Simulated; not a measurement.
**BP (F-43m): P_B, q = −2**

One charge state (−2) of a antisite in BP (F-43m), run in a cell of 54 host atoms with 1 B taken out and 1 P put in.

Program: an electronic-structure code. Level of theory: plane-wave PAW DFT, r2SCAN; relaxation and single points of a defect supercell at fixed charge in a uniform background. Results are calculated unless marked as measured.

## Step 1: The structure

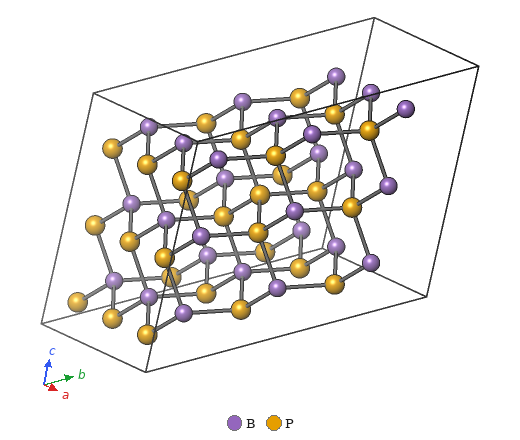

Start, viewed slightly off an axis; boron purple, phosphorus orange.

The cell holds 54 atoms: 26 B and 28 P. Its edges and angles: a = 9.623 Å, b = 9.623 Å, c = 9.623 Å, α = 60.0°, β = 60.0°, γ = 60.0°. It derives from BP (space group F-43m). Nearest the centre at fractional (0.667, 0.333, 0.667): P47 at 0.00 Å, P40 at 1.96 Å, P22 at 1.96 Å, P24 at 1.96 Å, P28 at 1.96 Å, B43 at 3.21 Å, B35 at 3.21 Å, B11 at 3.21 Å. The cell carries charge −2.

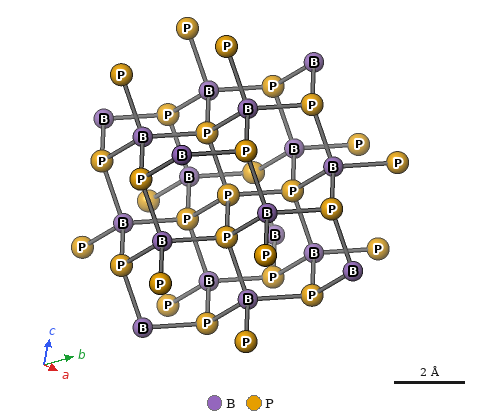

The atoms within 5 Å of the centre.

Structure file:

```xyz
54
Lattice="0.0000 6.8048 6.8048 6.8048 0.0000 6.8048 6.8048 6.8048 0.0000" Properties=species:S:1:pos:R:3 pbc="T T T"
B     0.0000    0.0000    0.0000
P     3.4024    3.4024    3.4024
B     2.2683    2.2683    0.0000
P     5.6707    5.6707    3.4024
B     4.5365    4.5365    0.0000
P     7.9389    7.9389    3.4024
B     2.2683    0.0000    2.2683
P     5.6707    3.4024    5.6707
B     4.5365    2.2683    2.2683
P     7.9389    5.6707    5.6707
B     6.8048    4.5365    2.2683
P    10.2072    7.9389    5.6707
B     4.5365    0.0000    4.5365
P     7.9389    3.4024    7.9389
B     6.8048    2.2683    4.5365
P    10.2072    5.6707    7.9389
B     9.0731    4.5365    4.5365
P    12.4755    7.9389    7.9389
B     0.0000    2.2683    2.2683
P     3.4024    5.6707    5.6707
B     2.2683    4.5365    2.2683
P     5.6707    7.9389    5.6707
B     4.5365    6.8048    2.2683
P     7.9389   10.2072    5.6707
B     2.2683    2.2683    4.5365
P     5.6707    5.6707    7.9389
B     4.5365    4.5365    4.5365
P     7.9389    7.9389    7.9389
B     6.8048    6.8048    4.5365
P    10.2072   10.2072    7.9389
B     4.5365    2.2683    6.8048
P     7.9389    5.6707   10.2072
B     6.8048    4.5365    6.8048
P    10.2072    7.9389   10.2072
B     9.0731    6.8048    6.8048
P    12.4755   10.2072   10.2072
B     0.0000    4.5365    4.5365
P     3.4024    7.9389    7.9389
B     2.2683    6.8048    4.5365
P     5.6707   10.2072    7.9389
B     4.5365    9.0731    4.5365
P     7.9389   12.4755    7.9389
B     2.2683    4.5365    6.8048
P     5.6707    7.9389   10.2072
B     4.5365    6.8048    6.8048
P     7.9389   10.2072   10.2072
P     6.8048    9.0731    6.8048
P    10.2072   12.4755   10.2072
B     4.5365    4.5365    9.0731
P     7.9389    7.9389   12.4755
B     6.8048    6.8048    9.0731
P    10.2072   10.2072   12.4755
B     9.0731    9.0731    9.0731
P    12.4755   12.4755   12.4755
```

Known beforehand: the electronic dielectric constant, 9.31, and the static one, 9.42, computed on the host (DFPT, PBEsol, on the r2SCAN cell), and a cell off the functional's own equilibrium shifts the ionic part.

The cell's shortest repeat is 9.6 Å.

The total moment is held at 2 μB.

## Step 2: Geometry, r2SCAN

Each atom starts 0.05 Å or so off its site in a random direction: a symmetric start keeps its symmetry, and would miss off-centre moves and Jahn–Teller distortions. Forces are taken on a 2×2×2 shifted mesh. The cell holds 2 electrons more than the neutral one, with a uniform background that keeps it neutral on the whole. The moment is locked at 2 μB to get this spin state; other moments, where tried, are runs of their own.

qm2_M2.relax/input.yaml reads:

```yaml
crystal:
  lattice:
    - [0.0, 2.26826757, 2.26826757]
    - [2.26826757, 0.0, 2.26826757]
    - [2.26826757, 2.26826757, 0.0]
  atoms:
    - { symbol: B, position: [0.0, 0.0, 0.0] }
    - { symbol: P, position: [0.75, 0.75, 0.75] }
  supercell: [3, 3, 3]
  defects: [{ substitution: { at: 46, symbol: P } }]
total_charge: -2
basis:
  ecutwfc: 500
  xc_grid: 2
hamiltonian:
  xc: r2scan
kpoints:
  mp_grid: { grid: [2, 2, 2], shift: [0.5, 0.5, 0.5] }
magnetization:
  spin_polarized: true
  initial_magnetization: 2
  spin_locking: { lock_magnetization: hard }
scf:
  occupations: { method: fixed }
  max_iter: 60
output:
  forces: true
  charged_corrections: { epsilon: 9.31, static_epsilon: 9.42 }
relax:
  f_tol: 0.02
  max_steps: 80
  random_displacement: { amplitude: 0.05, seed: 5105 }
checkpoint:
  write: "../qm2_M2.relax.run"
  compress: false
  write_wavefunctions: true
  write_every: 100000
```

Started as:

```console
> dft run input.yaml --threads 4 --pin off --max-ram 7536MiB --backend cpu --events-out ev --progress --plain --runs-dir out
```

Numbers of over 12 decimals in the logs are rounded to 6 here.

The log of the run:

```text
[... repeated set-up lines and file paths are left out, and long positions are rounded to six places ...]
Warning: This run holds its total moment fixed (magnetization.spin_locking.lock_magnetization: hard) and mixes its density by anderson or broyden (scf.mixing.algorithm, typed or taken by auto). [...]
Engine: dft, aarch64-unknown-linux-gnu
Pseudopotentials: kind: paw
Pseudopotential: B, paw, valence charge 3, recommended cutoff 500 eV (meta_gga), B.paw
Pseudopotential: P, paw, valence charge 5, recommended cutoff 500 eV (meta_gga), P.paw
Functional definition: r2SCAN
  parameter k0 = 0.174
  parameter k1 = 0.065
  parameter a1 = 4.9479
  exchange = r2scan_x(k0 = k0, k1 = k1, a1 = a1)
  correlation = r2scan_c
Crystal: 54 atoms, lattice volume = 630.197 Å³
Basis set: ecut = 500 eV, 16049 PW (Γ), exchange–correlation on 144×144×144 points (8 copies of the dense FFT grid, shifted against one another)
Bands: 165, of which v1, the nominal top of the filled ones, is band 110 counted from 1 (109 counted from 0)
Symmetry: 1 space group operations
k-points: 4 of 8 (time reversal used)
Non-local potential: B, projectors of the file, l = 0: 2, l = 1: 2, l = 2: 1
Non-local potential: P, projectors of the file, l = 0: 2, l = 1: 2, l = 2: 2
PAW form: soft (Blöchl's): semilocal exchange-correlation on the pseudo side does not see the compensation charge
PAW frozen core: B, regenerated for the run's functional (the file was generated under x = pbe(κ = 0.804, μ = 0.219515), c = pbe(β = 0.066725))
PAW frozen core: P, regenerated for the run's functional (the file was generated under x = pbe(κ = 0.804, μ = 0.219515), c = pbe(β = 0.066725))
PAW one-centre angular grid: B, 302 points (default); XC on 160 Gauss nodes
PAW one-centre angular grid: P, 302 points (default); XC on 160 Gauss nodes
Initial density: superposition of atomic densities (chi_scale 0.1, normalization cell)
Starting moments: Σ|m| = 2 μB on 54 of 54 sites
Initial wavefunctions: pseudopotential atomic-orbital guess
Functional: x = r2scan, c = r2scan; τ floored in thin density (d = 2e-4 eV/Å³)
SCF iter   1: F=—  HF=-25332.782282 eV  |F-HF|=—  |Δ(HF+E_count)|=         —  Δρ=4.26e-2 (↑4.16e-2 ↓4.26e-2)  dr2=4.69e1  dr2_τ=1.38e0  dr2_m=2.04e-2  M=2.000 μB ∫|m|=2.000 μB  β_m=1.20  ethr=3.10e-3  ⟨swp⟩=6.0  Hψ=4756  notcnv=0  defer=396
preconditioner: auto → Resta (q_TF=auto, 2.289 Å⁻¹)  ε∞=4.6  [insulator: Δε(μ)=0.003 eV  Ē_g=11.624 eV  n_scr=136 (ndim 8)  ℏωp=21.9 eV  f_vac=0.000  ε∞_Penn≈4.6]
spin=Collinear: Resta preconditioning applied to the charge; magnetization (m = ρ↑ − ρ↓) channel mixes plain (no charge-response kernel on spin).
SCF iter   2: F=—  HF=-25326.525639 eV  |F-HF|=—  |Δ(HF+E_count)|=    6.26e0  Δρ=2.91e-2 (↑2.90e-2 ↓2.91e-2)  dr2=2.06e1  dr2_τ=3.99e-2  dr2_m=2.27e-3  M=2.000 μB ∫|m|=2.009 μB  β_m=1.20  ethr=3.10e-3  ⟨swp⟩=2.9  Hψ=2066  notcnv=0  defer=405  κ⁻¹=1.0e0(r=1)
SCF iter   3: F=—  HF=-25323.247260 eV  |F-HF|=—  |Δ(HF+E_count)|=    3.28e0  Δρ=1.07e-2 (↑1.06e-2 ↓1.07e-2)  dr2=2.55e0  dr2_τ=1.01e-2  dr2_m=5.89e-4  M=2.000 μB ∫|m|=2.049 μB  β_m=1.20  ethr=3.10e-3  ⟨swp⟩=2.5  Hψ=1862  notcnv=0  defer=408  κ⁻¹=6.2e-2(r=2)
SCF iter   4: F=—  HF=-25323.148766 eV  |F-HF|=—  |Δ(HF+E_count)|=   9.85e-2  Δρ=4.97e-3 (↑4.95e-3 ↓4.97e-3)  dr2=6.16e-1  dr2_τ=1.73e-3  dr2_m=2.80e-4  M=2.000 μB ∫|m|=2.041 μB  β_m=1.20  ethr=1.16e-3  ⟨swp⟩=3.0  Hψ=2255  notcnv=0  defer=420  κ⁻¹=1.0e-2(r=3)
SCF iter   5: F=—  HF=-25323.122723 eV  |F-HF|=—  |Δ(HF+E_count)|=   2.60e-2  Δρ=1.30e-3 (↑1.27e-3 ↓1.30e-3)  dr2=5.18e-2  dr2_τ=2.37e-4  dr2_m=8.50e-5  M=2.000 μB ∫|m|=2.025 μB  β_m=1.20  ethr=2.80e-4  ⟨swp⟩=3.6  Hψ=1862  notcnv=0  defer=422  κ⁻¹=7.6e-4(r=4)
SCF iter   6: F=—  HF=-25323.127273 eV  |F-HF|=—  |Δ(HF+E_count)|=   4.55e-3  Δρ=6.23e-4 (↑6.18e-4 ↓6.23e-4)  dr2=5.58e-3  dr2_τ=1.36e-4  dr2_m=3.24e-5  M=2.000 μB ∫|m|=2.031 μB  β_m=1.20  ethr=2.36e-5  ⟨swp⟩=4.5  Hψ=2032  notcnv=0  defer=424  κ⁻¹=4.1e-5(r=5)
SCF iter   7: F=—  HF=-25323.128997 eV  |F-HF|=—  |Δ(HF+E_count)|=   1.72e-3  Δρ=3.62e-4 (↑3.62e-4 ↓3.53e-4)  dr2=1.73e-3  dr2_τ=6.28e-5  dr2_m=3.56e-6  M=2.000 μB ∫|m|=2.030 μB  β_m=1.20  ethr=2.54e-6  ⟨swp⟩=2.0  Hψ=2223  notcnv=0  defer=424  κ⁻¹=2.5e-5(r=6)
SCF iter   8: F=—  HF=-25323.129563 eV  |F-HF|=—  |Δ(HF+E_count)|=   5.66e-4  Δρ=1.05e-4 (↑1.02e-4 ↓1.05e-4)  dr2=1.66e-4  dr2_τ=2.69e-6  dr2_m=7.61e-6  M=2.000 μB ∫|m|=2.031 μB  β_m=1.20  ethr=7.86e-7  ⟨swp⟩=2.1  Hψ=1822  notcnv=0  defer=424  κ⁻¹=4.2e-6(r=7)
SCF iter   9: F=—  HF=-25323.129676 eV  |F-HF|=—  |Δ(HF+E_count)|=   1.13e-4  Δρ=2.77e-5 (↑2.65e-5 ↓2.77e-5)  dr2=1.24e-5  dr2_τ=3.42e-7  dr2_m=5.61e-7  M=2.000 μB ∫|m|=2.031 μB  β_m=1.20  ethr=7.53e-8  ⟨swp⟩=3.0  Hψ=1830  notcnv=0  defer=424  κ⁻¹=1.1e-6(r=8)
SCF iter  10: F=—  HF=-25323.129675 eV  |F-HF|=—  |Δ(HF+E_count)|=   1.55e-6  Δρ=1.33e-5 (↑1.26e-5 ↓1.33e-5)  dr2=3.62e-6  dr2_τ=1.30e-7  dr2_m=6.98e-8  M=2.000 μB ∫|m|=2.031 μB  β_m=1.20  ethr=4.55e-9  ⟨swp⟩=5.4  Hψ=3878  notcnv=0  κ⁻¹=1.7e-7(r=8)
SCF iter  11: F=-25323.129669 eV  HF=-25323.129670 eV  |F-HF|=1.04e-6  |Δ(HF+E_count)|=   5.01e-6  Δρ=5.56e-6 (↑5.56e-6 ↓5.34e-6)  dr2=4.93e-7  dr2_τ=2.93e-8  dr2_m=1.38e-8  M=2.000 μB ∫|m|=2.031 μB  ethr=1.65e-9  ⟨swp⟩=4.2  Hψ=3439  notcnv=0
SCF 1 converged in 11 iterations: F = -25323.129669 eV  dr2 = 4.93e-7
  greatest PAW one-centre occupation: 0.796 electrons in one spin orbital (limit 2), on the P atom at site 46 (counted from 0), in its partial waves of l = 0
relax step   1: F+E_penalty+E_count = -25323.12966855 eV  Δ(F+E_penalty+E_count) = +0.000e0 eV  max|allowed force component| = 3.671e0 eV/Å  Δτ_max = 0.0000 Å  (11 SCF iters, dr2 threshold 1.00e-5 eV, accepted)
[... the SCF cycles and remarks between the steps are left out from here to the last step ...]
relax step   2: F+E_penalty+E_count = -25325.84597268 eV  Δ(F+E_penalty+E_count) = -2.716e0 eV  max|allowed force component| = 1.253e0 eV/Å  Δτ_max = 0.1619 Å  (8 SCF iters, dr2 threshold 1.00e-4 eV, accepted)
relax step   3: F+E_penalty+E_count = -25326.38787204 eV  Δ(F+E_penalty+E_count) = -5.419e-1 eV  max|allowed force component| = 2.364e-1 eV/Å  Δτ_max = 0.0828 Å  (7 SCF iters, dr2 threshold 9.81e-5 eV, accepted)
relax step   4: F+E_penalty+E_count = -25326.39252994 eV  Δ(F+E_penalty+E_count) = -4.658e-3 eV  max|allowed force component| = 1.584e-1 eV/Å  Δτ_max = 0.0448 Å  (8 SCF iters, dr2 threshold 3.49e-6 eV, accepted)
[...]
SCF iter   4: F=—  HF=-25326.397420 eV  |F-HF|=—  |Δ(HF+E_count)|=   2.72e-5  Δρ=4.53e-5 (↑4.19e-5 ↓4.53e-5)  dr2=3.45e-5  dr2_τ=1.22e-7  dr2_m=1.59e-6  M=2.000 μB ∫|m|=2.017 μB  β_m=1.20  ethr=1.42e-7  ⟨swp⟩=2.1  Hψ=1715  notcnv=0  defer=423  κ⁻¹=1.4e-2(r=3)
SCF iter   5: F=—  HF=-25326.397234 eV  |F-HF|=—  |Δ(HF+E_count)|=   1.86e-4  Δρ=1.72e-5 (↑1.55e-5 ↓1.72e-5)  dr2=5.27e-6  dr2_τ=1.79e-8  dr2_m=7.34e-8  M=2.000 μB ∫|m|=2.017 μB  β_m=1.20  ethr=1.57e-8  ⟨swp⟩=3.0  Hψ=1838  notcnv=0  defer=423  κ⁻¹=2.1e-3(r=4)
SCF iter   6: F=—  HF=-25326.397235 eV  |F-HF|=—  |Δ(HF+E_count)|=   1.25e-6  Δρ=7.53e-6 (↑6.46e-6 ↓7.53e-6)  dr2=8.45e-7  dr2_τ=5.18e-9  dr2_m=2.01e-8  M=2.000 μB ∫|m|=2.017 μB  β_m=1.20  ethr=2.40e-9  ⟨swp⟩=2.4  Hψ=1825  notcnv=0  defer=423  κ⁻¹=4.7e-4(r=5)
SCF iter   7: F=—  HF=-25326.397235 eV  |F-HF|=—  |Δ(HF+E_count)|=   1.89e-7  Δρ=3.70e-6 (↑3.65e-6 ↓3.70e-6)  dr2=2.54e-7  dr2_τ=1.51e-9  dr2_m=4.23e-9  M=2.000 μB ∫|m|=2.017 μB  β_m=1.20  ethr=3.84e-10  ⟨swp⟩=2.5  Hψ=1828  notcnv=0  defer=423  κ⁻¹=1.5e-4(r=6)
SCF iter   8: F=—  HF=-25326.397236 eV  |F-HF|=—  |Δ(HF+E_count)|=   9.69e-8  Δρ=1.20e-6 (↑1.19e-6 ↓1.20e-6)  dr2=2.75e-8  dr2_τ=2.90e-10  dr2_m=8.15e-10  M=2.000 μB ∫|m|=2.017 μB  β_m=1.20  ethr=4.55e-11  ⟨swp⟩=5.4  Hψ=3796  notcnv=0  κ⁻¹=1.9e-5(r=7)
SCF iter   9: F=-25326.397236 eV  HF=-25326.397236 eV  |F-HF|=2.46e-9  |Δ(HF+E_count)|=   1.01e-8  Δρ=7.40e-7 (↑7.40e-7 ↓6.88e-7)  dr2=1.14e-8  dr2_τ=7.21e-11  dr2_m=8.11e-11  M=2.000 μB ∫|m|=2.017 μB  ethr=1.25e-11  ⟨swp⟩=3.6  Hψ=3119  notcnv=0
SCF 8 converged in 9 iterations: F = -25326.397236 eV  dr2 = 1.14e-8
relax step   8: F+E_penalty+E_count = -25326.39723560 eV  Δ(F+E_penalty+E_count) = -4.706e-3 eV  max|allowed force component| = 1.983e-2 eV/Å  Δτ_max = 0.0195 Å  (9 SCF iters, accepted)
NSCF: frozen V_eff on 4 k-points
the band table was solved once a step of the walk had ended and its energy, with any forces and stress, was formed, with the checks that follow a solve (7655 applications of the Hamiltonian). They found nothing against the state; [...]
iter 1 solved again at ethr=5.16e-12 eV; its pass at ethr=3.10e-3 eV (dr2=1.13e-8 eV) is discarded
SCF iter   1: F=—  HF=-25326.397236 eV  |F-HF|=—  |Δ(HF+E_count)|=         —  Δρ=7.41e-7 (↑7.41e-7 ↓6.88e-7)  dr2=1.13e-8  dr2_τ=7.21e-11  dr2_m=8.17e-11  M=2.000 μB ∫|m|=2.017 μB  β_m=1.20  ethr=5.16e-12  ⟨swp⟩=1.0  Hψ=3672  notcnv=0
SCF iter   2: F=-25326.397236 eV  HF=-25326.397236 eV  |F-HF|=1.91e-9  |Δ(HF+E_count)|=   1.86e-9  Δρ=5.44e-7 (↑5.44e-7 ↓5.40e-7)  dr2=6.60e-9  dr2_τ=3.65e-11  dr2_m=8.64e-12  M=2.000 μB ∫|m|=2.017 μB  ethr=5.16e-12  ⟨swp⟩=3.0  Hψ=2248  notcnv=0
SCF 9 converged in 2 iterations: F = -25326.397236 eV  dr2 = 6.60e-9
NSCF: frozen V_eff on 4 k-points
the band table was solved once a step of the walk had ended and its energy, with any forces and stress, was formed, with the checks that follow a solve (4750 applications of the Hamiltonian). They found nothing against the state; [...]
SCF converged after 2 iterations
Stability not checked: this state was not tested for a lower state beside it, because the mixer in use, unlike msr1, does not test its closes by its own steps (another_mixer; see scf.mixing.algorithm and scf.lower_state_search)
Magnetization: 2.0000 μB (111.0000 up, 109.0000 down)
Absolute magnetization: 2.0183 μB (∫|ρ↑−ρ↓|, with the PAW one-centre terms)
Spin contamination: 0.0064 ħ² per cell (⟨S²⟩ above its minimum at these occupations)
Per-site moments (μB) at R_I (Å): [(0.00570068, 0.809268), (0.00810615, 0.804058), (0.00470335, 0.809154), [... 51 left out ...]
Free energy (F): -25326.397236 eV
Harris-Foulkes:  -25326.397236 eV  (|F-HF|=1.91e-9)
Internal energy: -25326.397236 eV  (E = F + TS)
E sigma→0 (E₀):  -25326.397236 eV
Fermi energy:    11.365124 (↑ 11.657497, ↓ 10.871088) eV
--- Per-component energies (eV) ---
  E_band       = 565.339071
  E_kinetic    = 3355.455600
  E_local      = -1795.960308  (includes V_loc(G=0)·N_el)
  E_nonlocal   = 1222.312286
  E_hartree    = 461.726197
  E_xc         = -2513.778724
  E_vxc        = -2983.644582  (∫ρ·V_xc dr)
  E_paw        = -18204.976724  (= ΣΔE_a)
  E_vpaw       = -293.201686  (= ΣTr[D̂ρ^β])
  E_aug_tail   = -0.000025  (compensation charges beyond the density's cutoff)
  E_vtau       = 136.925353  (kinetic-family band-sum trace: ∫τ·v_τ [+ j·A + Jᵃ·Aᵃ] dr)
  E_ewald      = -7848.152463
  E_core_change = -3.023074  (= ΣΔE_core)
  E_smearing   = -0.000000  (= −TS)
  E_closure    = -0.000000  (closes the sum)
  E_deformation_potential = -32.857849  (in the stress; not in F)
  Σ components = -25326.397236   (vs F -25326.397236, Δ=0.00e0)
--- Forces (eV/Å), atoms counted from 1 ---
  atom   1  B     -0.00178217    -0.00290614    -0.00095698
  atom   2  P     -0.00189716     0.00037845    -0.00300378
  [... 8 atoms left out ...]
  atom  11  B      0.00356134    -0.00572539    -0.00697380
  [... 10 atoms left out ...]
  atom  22  P     -0.00126427    -0.00574711    -0.01352742
  [... 1 atom left out ...]
  atom  24  P     -0.00188604    -0.00124281     0.00137542
  atom  25  B     -0.00016662    -0.00571179    -0.00207294
  [... 2 atoms left out ...]
  atom  28  P      0.00677670    -0.00768149     0.00825862
  [... 8 atoms left out ...]
  atom  37  B     -0.00148412     0.00369910    -0.00388878
  [... 2 atoms left out ...]
  atom  40  P     -0.01202769     0.01859521     0.01980723
  [... 2 atoms left out ...]
  atom  43  B     -0.00441506    -0.00420995     0.00410627
  [... 3 atoms left out ...]
  atom  47  P      0.01675548     0.00520373    -0.00691058
  [... 5 atoms left out ...]
  atom  53  B     -0.00371466     0.00207241    -0.00252690
  [... 1 atom left out ...]
  max |Σ_I F_I| component: 1.64e-3 eV/Å
--- Charged-cell corrections in eV (Makov–Payne, q = -2.000 e, ε = 9.420) ---
  F (periodic)     = -25326.397236  (uncorrected; the corrections below are reported, never added to it)
  E_corr1          = +1.029939  (monopole, q²α_M/2εL)
  F Makov-Payne    = -25325.367296  (F + E_corr1; no measured alignment; for a localised charge, not one spread in a band: unchecked)
  no potential alignment in this run, which stands beside a crystal: run the host's input off dft write-host-input, and read the two finished runs by dft place-levels (neither reads a slab, a wire or a sheet, whose cell leaves a vacuum)
--- Band table (eV; the first three rows and the last of 8) ---
  k-point 0 ↑: bands = ["-7.0594", "-6.0410", "-5.5134", "-5.2630", [... 157 left out ...] "15.7371", "16.6773", "16.7650", "16.7662"]
  k-point 1 ↑: bands = ["-6.7842", "-6.3092", "-5.9597", "-5.5962", [... 157 left out ...] "15.8196", "15.8670", "15.9144", "15.9834"]
  [... further k-points left out ...]
--- Relaxed structure (8 steps of the walk, 6 accepted, 0 SCFs on fresh bases) ---
  F+E_penalty+E_count = -25326.39723560 eV   max|allowed force component| = 1.983e-2 eV/Å
  atoms:
    - { symbol: B, position: [0.000527, 0.000137, 0.000366] }
    - { symbol: P, position: [0.250549, 0.249964, 0.250351] }
    [... 8 atoms left out ...]
    - { symbol: B, position: [0.002717, 0.333486, 0.666781] }
    [... 10 atoms left out ...]
    - { symbol: P, position: [0.574867, 0.241397, 0.574579] }
    [... 1 atom left out ...]
    - { symbol: P, position: [0.573970, 0.240591, 0.943731] }
    - { symbol: B, position: [0.330983, 0.333691, 0.002290] }
    [... 2 atoms left out ...]
    - { symbol: P, position: [0.574014, 0.610207, 0.573935] }
    [... 8 atoms left out ...]
    - { symbol: B, position: [0.667091, -0.002385, 0.002261] }
    [... 2 atoms left out ...]
    - { symbol: P, position: [0.943442, 0.240613, 0.573965] }
    [... 2 atoms left out ...]
    - { symbol: B, position: [0.666985, 0.333561, 0.002533] }
    [... 3 atoms left out ...]
    - { symbol: P, position: [0.668119, 0.334554, 0.667716] }
    [... 5 atoms left out ...]
    - { symbol: B, position: [0.666954, 0.669239, 0.666825] }
    [... 1 atom left out ...]
```

It took 9.9 min on 4 threads of Arm Neoverse V1, shared host; peak memory 3.6 GiB; 38 min of CPU time.

(Continued in part 2 of 2.)

[Logs are printed without paths, hosts, clocks, repeated set-up lines and the standing remarks that a program may print on its own settings, such as how far it seeks lower states.]

[Hosts, paths, dates, database ids (printed as entryN), source tags and the programs' standing remarks are cut or masked in the printed files.]

[A defect's name tells the site on which it was built; relaxed atoms can leave that site.]

[For some hosts the program warned that the k-mesh of the response run may be too coarse for force constants and the static dielectric constant; such warnings are not shown here.]
